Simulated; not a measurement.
```cif
data_structure
_symmetry_space_group_name_H-M 'P 1'
_symmetry_Int_Tables_number 1
_cell_length_a 6.4027
_cell_length_b 6.4027
_cell_length_c 6.4027
_cell_angle_alpha 90.000
_cell_angle_beta 90.000
_cell_angle_gamma 90.000
_cell_volume 262.47
loop_
_atom_site_label
_atom_site_type_symbol
_atom_site_fract_x
_atom_site_fract_y
_atom_site_fract_z
_atom_site_occupancy
Cs1 Cs 0.00000 0.00000 0.00000 1
Cs2 Cs 0.50000 0.50000 0.00000 1
Cs3 Cs 0.50000 0.00000 0.50000 1
Cs4 Cs 0.00000 0.50000 0.50000 1
I1 I 0.50000 0.00000 0.00000 1
I2 I 0.00000 0.50000 0.00000 1
I3 I 0.00000 0.00000 0.50000 1
I4 I 0.50000 0.50000 0.50000 1
```

Space group Fm-3m; a structure from a database of computed crystals, not necessarily the ambient phase; computed pressure about 20 GPa in this cell.

Method: DFT, LDA, PAW with the program's default frozen-core files, scalar-relativistic; relaxation of cell and atoms.

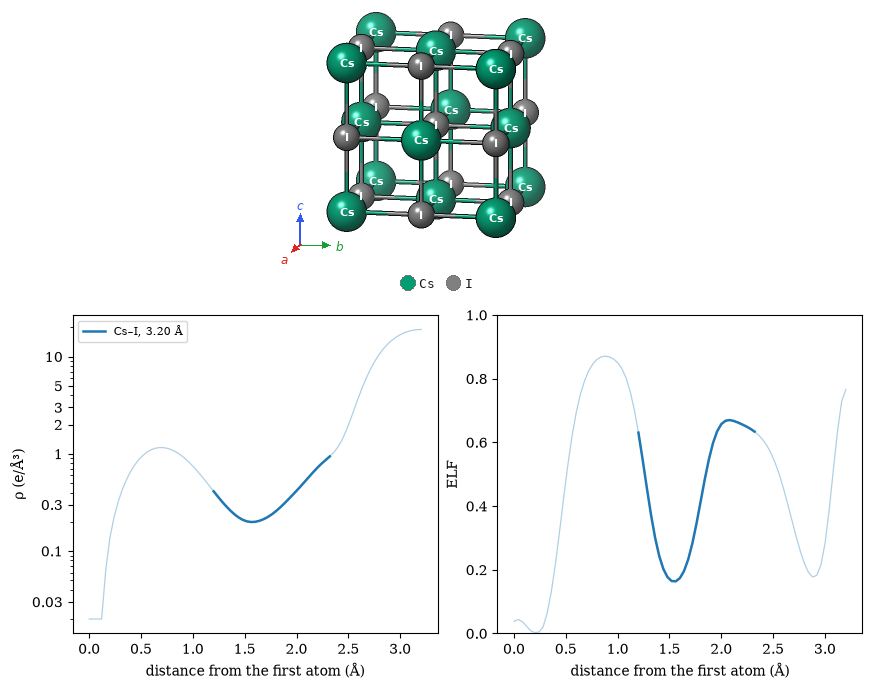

CsI. Valence electron density and electron localisation function along straight lines between neighbouring atoms. Thin, pale parts lie inside the atomic spheres. The structure is drawn too.

The density is the valence pseudo-density of a PAW calculation; it isn't the true density close to the nuclei.

Question: What kind of bonding do the profiles show?

Answer: Cs–I (3.20 Å): ρ at the midpoint is about 0.2 e/Å³; the ELF is about 0.15 at the midpoint: a largely ionic contact.

The LDA relaxation behind this (2 atoms in its input) took 19 s on one thread of Arm Neoverse N1, with a peak memory of 0.35 GiB. The command was `dft run input.yaml --threads 1 --pin off --max-ram 2560MiB --backend cpu --events-out ev --progress --plain --runs-dir out`. The host was shared, so the time is rough. The program was a development build.
